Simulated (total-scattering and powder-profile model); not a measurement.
# BaAlF₅: the same powder, randomly packed and textured

BaAlF₅, orthorhombic, space group P2₁2₁2₁ (No. 19); a = 4.933 Å, b = 5.605 Å and c = 13.717 Å. The lines were simulated for Cu Kα₁ and Kα₂ radiation, once for crystallites that point in all directions alike and once for a sample with a preferred orientation. Lines that stand closer than their width are drawn as one, and each pattern is scaled to its own strongest.

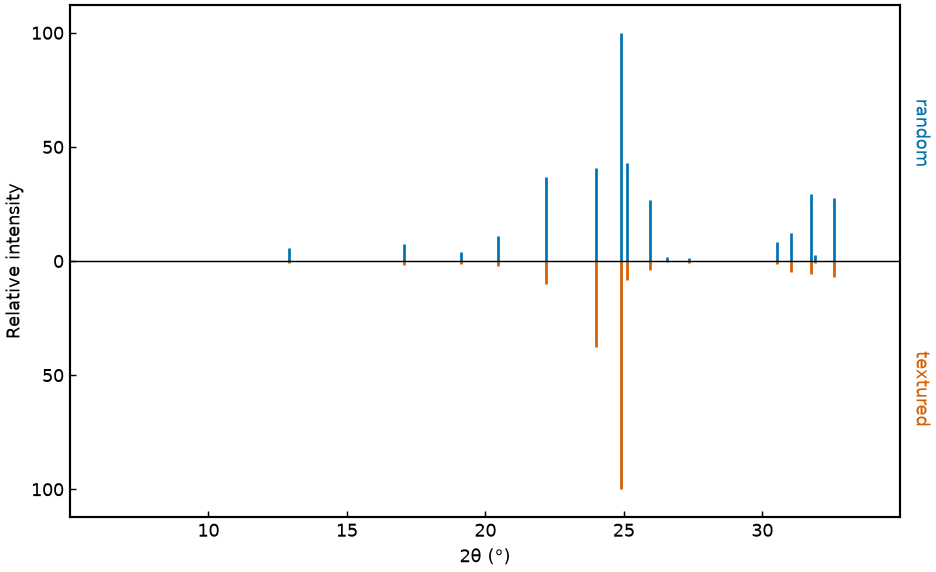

The clearest sign is the peak at 25.1°, (013): 43 % of the strongest in the random powder, 8 % in the textured one. The texture follows the March–Dollase function with parameter 0.5, under 1: crystallites lie mostly with (111) planes parallel to the sample's surface, as plates do, and reflections of planes near to them gain.
